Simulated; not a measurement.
# C (Fd-3m):H_i (antibonding, by C), thermodynamic levels from a 128-atom cell

Charge states of H_i (antibonding, by C) in C (Fd-3m), set against the band edges. Model: a cell of 128 host atoms with 1 H put in.

Calculated with an electronic-structure code; place-levels on PBEsol runs: charge-transition levels and formation energies with image-charge correction and potential alignment at the atomic sites; PAW set soft_1.

**Measured values to reproduce.**

For C, diamond (bulk crystal), “Fermi level pinning by defects can explain the large reported carbon 1s binding energy variations in diamond” (2019, arxiv:1902.02958) quotes earlier work: band gap (band gap, experimental literature value) 5.5 eV [literature value quoted in passing in the introduction; temperature not stated].

This is a report of a sequence of runs, with most program output left out.

**1. Starting point**

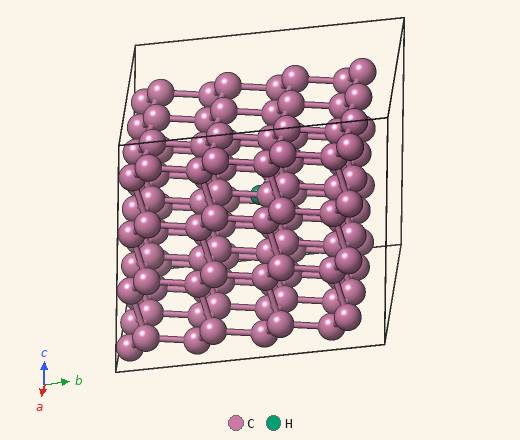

The starting structure, seen slightly off an axis (carbon pink, hydrogen teal).

The cell holds 129 atoms: 128 C and 1 H. Its edges and angles: a = 10.052 Å, b = 10.052 Å, c = 10.052 Å, α = 60.0°, β = 60.0°, γ = 60.0°. It derives from C (space group Fd-3m). Nearest the centre at fractional (0.634, 0.455, 0.455): H129 at 0.00 Å, C85 at 1.10 Å, C86 at 1.57 Å, C84 at 1.57 Å, C78 at 1.57 Å, C117 at 1.74 Å, C115 at 1.74 Å, C109 at 1.74 Å.

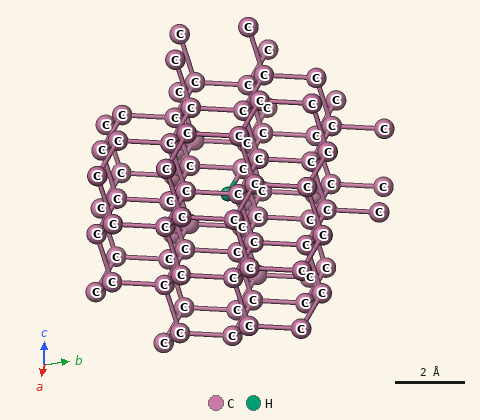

The atoms within 5 Å of the centre.

The host's dielectric constants go in as inputs: 5.87 for the electrons alone, 5.87 with the ions, from a response run on this crystal (DFPT, PBEsol) at that run's own cell.

The cell's shortest repeat is 10.1 Å.

**2. What was run first**

A transition level is the Fermi level at which two charge states cost the same, so each charge needs its own total energy, at its own relaxed structure.

Each atom starts 0.05 Å or so off its site in a random direction: a symmetric start keeps its symmetry, and would miss off-centre moves and Jahn–Teller distortions. Forces are taken at one point at (¼, ¼, ¼). The cell holds 1 electron more than the neutral one, with a uniform background that keeps it neutral on the whole.

The sampling was tested on the host first: at the k-points planned (1x1x1 shifted 0.25 0.25 0.25) its energy lies 0.034 eV an atom from the dense-mesh value, so the final energies take a denser sampling.

One of the inputs; charge, spin and start change from state to state.

File qm1.relax/input.yaml:

```yaml
crystal:
  lattice:
    - [0.0, 7.10752372, 7.10752372]
    - [7.10752372, 0.0, 7.10752372]
    - [7.10752372, 7.10752372, 0.0]
  atoms:
    - { symbol: C, position: [0.0, 0.0, 0.0] }
    - { symbol: C, position: [0.0625, 0.0625, 0.0625] }
[... 51 atom lines left out ...]
    - { symbol: C, position: [0.3125, 0.5625, 0.5625] }
[... 22 atom lines left out ...]
    - { symbol: C, position: [0.5, 0.25, 0.5] }
    - { symbol: C, position: [0.5625, 0.3125, 0.5625] }
    - { symbol: C, position: [0.5, 0.25, 0.75] }
    - { symbol: C, position: [0.5625, 0.3125, 0.8125] }
[... 2 atom lines left out ...]
    - { symbol: C, position: [0.5, 0.5, 0.25] }
    - { symbol: C, position: [0.5625, 0.5625, 0.3125] }
    - { symbol: C, position: [0.5, 0.5, 0.5] }
    - { symbol: C, position: [0.5625, 0.5625, 0.5625] }
    - { symbol: C, position: [0.5, 0.5, 0.75] }
[... 3 atom lines left out ...]
    - { symbol: C, position: [0.5, 0.75, 0.25] }
    - { symbol: C, position: [0.5625, 0.8125, 0.3125] }
    - { symbol: C, position: [0.5, 0.75, 0.5] }
[... 14 atom lines left out ...]
    - { symbol: C, position: [0.8125, 0.3125, 0.3125] }
    - { symbol: C, position: [0.75, 0.25, 0.5] }
    - { symbol: C, position: [0.8125, 0.3125, 0.5625] }
[... 4 atom lines left out ...]
    - { symbol: C, position: [0.75, 0.5, 0.25] }
    - { symbol: C, position: [0.8125, 0.5625, 0.3125] }
    - { symbol: C, position: [0.75, 0.5, 0.5] }
[... 11 atom lines left out ...]
    - { symbol: H, position: [0.634029, 0.455324, 0.455324] }
  host:
    repeats: [4, 4, 4]
    atoms:
      - { symbol: C, position: [0.0, 0.0, 0.0] }
      - { symbol: C, position: [0.25, 0.25, 0.25] }
total_charge: -1
basis:
  ecutwfc: 420
  xc_grid: 2
hamiltonian:
  xc: pbesol
  pseudopotentials: { kind: paw, paw: { folder: soft_1 }, xc_functional: pbe }
kpoints:
  mp_grid: { grid: [1, 1, 1], shift: [0.25, 0.25, 0.25] }
scf:
  occupations: { method: fixed }
  max_iter: 60
output:
  forces: true
  charged_corrections:
    epsilon: 5.87
    static_epsilon: 5.87
    defect_position: [0.634029, 0.455324, 0.455324]
relax:
  f_tol: 0.02
  max_steps: 80
  random_displacement: { amplitude: 0.05, seed: 636 }
checkpoint:
  write: "../qm1.relax.run"
  compress: false
  write_wavefunctions: true
  write_every: 100000
```

Launch:

```sh
> dft run input.yaml --threads 4 --pin off --max-ram 7536MiB --backend cpu --events-out ev --progress --plain --runs-dir out
```

The relaxed structure is kept and the sampling changed to a 2×2×2 shifted mesh.

The run of this state that the levels use, under PBEsol:

File qm1.point/input.yaml:

```yaml
crystal:
  checkpoint: "../qm1.relax.run"
  host: checkpoint
total_charge: -1
basis:
  ecutwfc: 420
  xc_grid: 2
hamiltonian:
  xc: pbesol
  pseudopotentials: { kind: paw, paw: { folder: soft_1 }, xc_functional: pbe }
kpoints:
  mp_grid: { grid: [2, 2, 2], shift: [0.5, 0.5, 0.5] }
scf:
  occupations: { method: fermi_dirac, width: 0.01 }
  max_iter: 60
output:
  forces: true
  eigenvalues: true
  charged_corrections:
    epsilon: 5.87
    static_epsilon: 5.87
    defect_position: [0.634029, 0.455324, 0.455324]
  eigenstates: { localisation: true }
  populations: true
  band_densities: [{ bands: [v1, v1] }, { bands: [c1, c1] }]
  write_density: true
  write_potential: true
  volumetric_format: npy
  elf: true
checkpoint:
  read: "../qm1.relax.run"
  write: "../qm1.point.run"
  compress: false
  write_wavefunctions: false
  write_every: 100000
```

Relaxations under PBEsol at one point at (¼, ¼, ¼); times on 4 threads of Arm Neoverse V2, shared host:

```tsv
charge	moment (μB)	occupations	outcome	steps	largest displacement against the far atoms (Å)	time
−1	0	fixed	converged	8	0.33	88 s
0	1	fixed	converged	6	0.44	2.4 min
+1	0	fixed	converged	15	0.71	2.7 min
```

Single points under PBEsol at a 2×2×2 shifted mesh; times on 4 threads of Arm Neoverse V2, shared host:

```tsv
charge	moment (μB)	occupations	outcome	time
−1	0	fermi-dirac	converged	79 s
0	1	fermi-dirac	converged	3.6 min
+1	0	fermi-dirac	converged	1.8 min
```

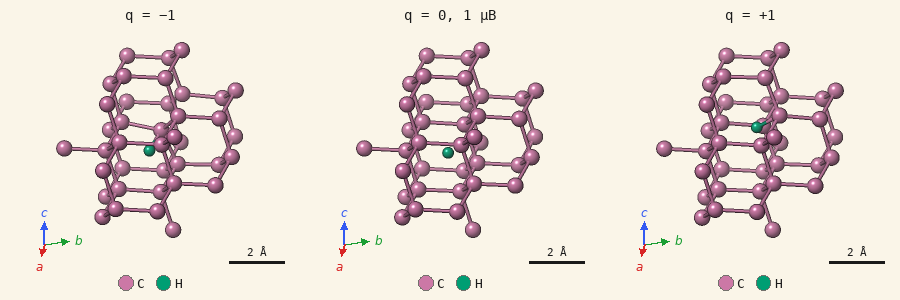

The structures near the centre after relaxation with PBEsol, by charge.

Distances (Å) from H129 to the nearest atoms after relaxation with PBEsol:

```tsv
charge	moment (μB)	1.	2.	3.	4.	5.	6.
−1	0	C 1.11	C 1.62	C 1.62	C 1.63	C 1.75	C 1.75
0	1	C 1.54	C 1.54	C 1.54	C 1.55	C 1.80	C 1.80
+1	0	C 1.16	C 1.16	C 1.68	C 1.68	C 2.06	C 2.06
```

**3. Levels against the band edges, PBEsol**

A charged cell interacts with its images and the background, and its potential has another zero than the host's. place-levels removes the first by a point-charge model, screened by the static dielectric constant since the ions have relaxed around the charge, and the second by comparing potentials at atoms far from the defect.

The host is a run of the defect-free crystal in the same cutoffs, grids and k-points, so that basis and sampling errors cancel in part in the differences. The host is run in a cell of 2 atoms on a matching mesh. Its band edges are searched through the zone by a band path, so the gap is smaller than, or equal to, that on the mesh. Chemical potentials are energies per atom of H (H2 molecule), run with the same functional and cutoff.

File levels.point.yaml:

```yaml
host:
  run: host.point.run
states: [qm1.point.run, q0_M1.point.run, qp1.point.run]
geometry_from:
  qm1.point.run: qm1.relax.run
  q0_M1.point.run: q0_M1.relax.run
  qp1.point.run: qp1.relax.run
  host.point.run: host.relax.run
chemical_potentials:
  H:
    energy: -15.609228
    dataset: "<sha256 of the dataset>"
epsilon: 5.87
static_epsilon: 5.87
vertical:
  - { from: qm1.point.run, to: qm1.point_neutral.run }
  - { from: qp1.point.run, to: qp1.point_neutral.run }
```

Launch:

```sh
> dft place-levels levels.point.yaml -- --threads 4 --pin off --max-ram 7536MiB
```

It took 0.46 s on 4 threads of Arm Neoverse V2, shared host.

Levels between the charges placed, in eV above the valence top:

```tsv
	gap (eV)	(+1/0)	(0/−1)
PBEsol	4.02	2.09	3.29
```

Corrections by state:

```tsv
charge	moment (μB)	image terms and alignment (eV)	band filling (eV)	ε used	over the lowest of its charge, as the program ranks them, band filling apart (eV)
+1	0.0	0.407	-	5.87	0.000
0	1.0	0.000	-	-	0.000
−1	0.0	0.333	-	5.87	0.000
```

The charged structures listed were also run neutral, and place-levels reads from each pair, by the potential or the spins, how wide the charge is by which they differ; that can be the carrier of either run.

```tsv
charge	rms radius (Å)	spread where it is widest against the cell (Å)	wide from (Å)	reading
+1	1.2	0.73	1.42	narrow
−1	2.4	1.99	1.42	wide
```

The neutral runs of these pairs need not share the spin of the lowest neutral state, and very wide values only mean spread over the cell.

From the program's caveats on the states, each cut to its opening words:

- charge −1: it parts from the run at its places by a charge that spreads by about 2 Å along one vector (1.4 Å or more is wide), by its potential at epsilon 5.87, taken for [...]

Chemical potentials of the elements' reference phases, run alike. Formation energies (elemental references), with the Fermi level at the valence top and at the conduction bottom (gap 4.02 eV):

```tsv
charge	at valence top (eV)	at conduction bottom (eV)	correction included (eV)
+1	3.86	7.88	0.41
0	5.95	5.95	0.00
−1	9.24	5.22	0.33
```

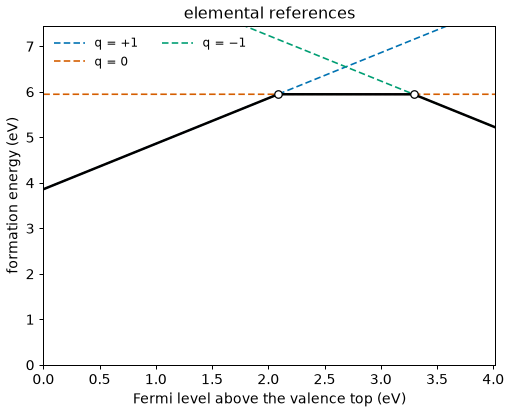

Formation energy against Fermi level; the thick line follows the lowest charge state and circles mark the transition levels.

**4. The same at the relaxations' own k-points**

The relaxations' own energies give the levels at their sampling, for comparison.

File levels.relax_mesh.yaml:

```yaml
host:
  run: host.relax.run
states: [qm1.relax.run, q0_M1.relax.run, qp1.relax.run]
chemical_potentials:
  H:
    energy: -15.609228
    dataset: "<sha256 of the dataset>"
```

Launch:

```sh
> dft place-levels levels.relax_mesh.yaml -- --threads 4 --pin off --max-ram 7536MiB
```

Elapsed: 0.15 s, on 4 threads.

Levels between neighbouring charges, in eV above the valence top:

```tsv
	gap (eV)	(+1/0)	(0/−1)
one point at (¼, ¼, ¼)	4.01	1.99	3.14
a 2×2×2 shifted mesh	4.02	2.09	3.29
```

Going from one point at (¼, ¼, ¼) to a 2×2×2 shifted mesh moves the levels that carry no band-filling term by up to 0.15 eV and formation energies against the elements by up to 0.26 eV.

**5. Results**

```json
{"gap of the host": "4.02 eV (PBEsol)", "level (plus 1/0)": "2.09 eV above the valence top", "level (0/minus 1)": "3.29 eV above the valence top", "lowest of the charges placed, just above the valence top (0.02 eV)": "+1", "lowest of the charges placed, just below the conduction bottom (0.02 eV)": "−1", "lowest formation energy at mid-gap of the charges run, elemental references": "5.87 eV"}
```

In words: Of the charges placed (−1, 0 and +1), the lowest changes at 2.09 eV (+1/0) and 3.29 eV (0/−1) above the valence top, in a gap of 4.02 eV. Charges above +1 and below −1 were not placed, so these runs say nothing of levels that involve them. States placed: +1 at 0 μB; 0 at 1 μB; −1 at 0 μB. Other spin states or structures, where not listed, weren't placed. H is taken at its element; compounds, which aren't counted here, bound the chemical potentials and would shift these formation energies. Going from one point at (¼, ¼, ¼) to a 2×2×2 shifted mesh moves the levels that carry no band-filling term by up to 0.15 eV and formation energies against the elements by up to 0.26 eV. What this leaves open: PBEsol makes the gap too small and tends to spread out bound carriers; force components of up to 0.27 eV/Å remain in a run at the final settings.

Computed beside measured:

| quantity | measured | PBEsol |
| --- | --- | --- |
| band gap (least gap of the host) (eV) | 5.5 | 4.02 (-1.48 eV) |

Measured values from arxiv:1902.02958 (2019).

How well it matches: The band gap is off by -1.48 eV: a clear miss. Local and semilocal functionals usually give gaps below the measured ones. Zero-point and thermal motion shift the measured gap.

[Logs are printed without paths, hosts, clocks, repeated set-up lines and the standing remarks that a program may print on its own settings, such as how far it seeks lower states.]

[Hosts, paths, dates, database ids (printed as entryN), source tags and the programs' standing remarks are cut or masked in the printed files.]

[Where a table of states has a column of steps, it counts the stored structures, which are thinned; the runs took as many ionic steps or more.]

[A defect's name tells the site on which it was built; relaxed atoms can leave that site.]

[For some hosts the program warned that the k-mesh of the response run may be too coarse for force constants and the static dielectric constant; such warnings are not shown here.]
